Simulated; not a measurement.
# Single-point calculation, with input and output: B2H3Cl

System: B2H3Cl.
Method: RKS B3LYP-D4/def2-TZVPP.

The geometry comes from this level: PBE0-D4/def2-TZVP.

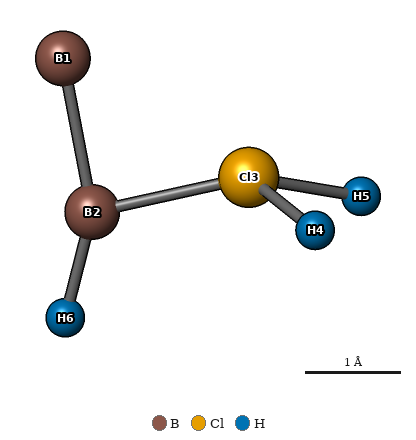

Fig. 1: The structure as given in the input (ball-and-stick view, seen at a tilt; atoms are numbered from 1 in the order of the input). Bond lengths as drawn: B–B 1.66 Å, B–Cl 1.76 Å, B–H 1.19 Å and Cl–H 1.40 Å.

### Input file
```yaml
crystal:
  periodic: [false, false, false]
  atoms:
    - {symbol: B, position_ang: [-0.366368, 0.835815, 1.762786]}
    - {symbol: B, position_ang: [0.536269, -0.253679, 0.889720]}
    - {symbol: Cl, position_ang: [-0.421604, 0.254556, -0.502329]}
    - {symbol: H, position_ang: [0.044228, 0.811035, -1.700216]}
    - {symbol: H, position_ang: [-1.227691, -0.546723, -1.320727]}
    - {symbol: H, position_ang: [1.376186, -1.080212, 0.747389]}
basis:
  gaussian: {orbitals: def2-TZVPP}
hamiltonian: {xc: {name: B3LYP}, dispersion: d4}
```

Machine: 2 threads of Intel Xeon, 31 GiB of memory available, shared host.

Run as:
```bash
dft run in.yaml --threads 2 --pin off --events-out ev --progress --plain --max-ram 4352MiB
```

### The program's output
```
Functional definition: B3LYP
  name "B3LYP"
  cite "Stephens, Devlin, Chabalowski & Frisch, J. Phys. Chem. 98, 11623 (1994) doi:10.1021/j100096a001"
  cite "Becke, Phys. Rev. A 38, 3098 (1988) doi:10.1103/PhysRevA.38.3098"
  cite "Lee, Yang & Parr, Phys. Rev. B 37, 785 (1988) doi:10.1103/PhysRevB.37.785"
  cite "Vosko, Wilk & Nusair, Can. J. Phys. 58, 1200 (1980) doi:10.1139/p80-159"
  parameter a0 = 0.2
  parameter ax = 0.72
  parameter ac = 0.81
  exchange = (1 - a0 - ax)*slater_x + ax*b88_x + a0*exact_x
  correlation = (1 - ac)*vwn_rpa_c + ac*lyp_c
828 factors; their error is unknown
mean field evaluation 1: about -13907.0984 eV, gradient 4.8e1 eV
mean field evaluation 2: about -13848.3627 eV, gradient 1.2e2 eV
mean field evaluation 4: about -13915.3874 eV, gradient 1.1e1 eV
mean field evaluation 8: about -13915.8523 eV, gradient 8.5e-2 eV
mean field evaluation 16: about -13915.8713 eV, gradient 6.7e-5 eV
mean field -13915.87133852 eV, -511.3988391741 hartree, gradient 6.7e-5 eV, S^2 0.000000; 0 other end points of the search recorded, 0 dependent functions left out
reference -13915.87157886 eV, -511.3988480064 hartree; 15, 15 occupied and 131, 131 virtual orbitals, 828 factors
Total energy: -13916.04594323 eV, -511.4052557789 hartree
```

### Results in brief

```json
{"quantity": "outcome", "value": "converged"}
{"quantity": "total energy", "value": "−13916.0459 eV"}
{"quantity": "mean-field energy", "value": "−13915.8716 eV"}
{"quantity": "dispersion energy", "value": "−0.1744 eV"}
{"quantity": "SCF solution under orbital rotations", "value": "stable"}
{"quantity": "wall time", "value": "1.1 s (CPU time 1.8 s)"}
{"quantity": "peak memory", "value": "0.23 GiB"}
```
